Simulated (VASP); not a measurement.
# The band structure of InSb, by element

InSb, cubic, space group F4̄3m (No. 216), with a = 6.478 Å. Calculated in VASP with the TB-mBJ functional and spin–orbit coupling (a plane-wave cutoff of 350 eV and 6 × 6 × 6 k-points). The size of the dots shows how much of each state lies on each element, as shares of the weight projected on atoms.

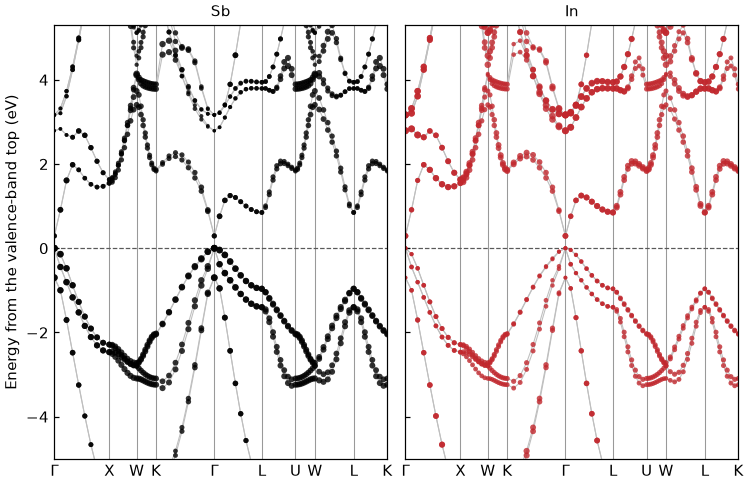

At the valence-band top, at Γ, 74 % of the weight lies on Sb and 26 % on In. At the conduction-band bottom, at Γ, 56 % of the weight lies on In and 44 % on Sb. Both band edges lie at Γ on this path. The gap is 0.29 eV and direct on this path, to within 0.01 eV.

Run time: 64 s on 4 MPI ranks of Intel Xeon 6975P-C (Granite Rapids), shared host (VASP, SCF and bands, TB-mBJ, spin-orbit, InSb, 2 atoms, k-mesh 6×6×6, cutoff 350 eV).
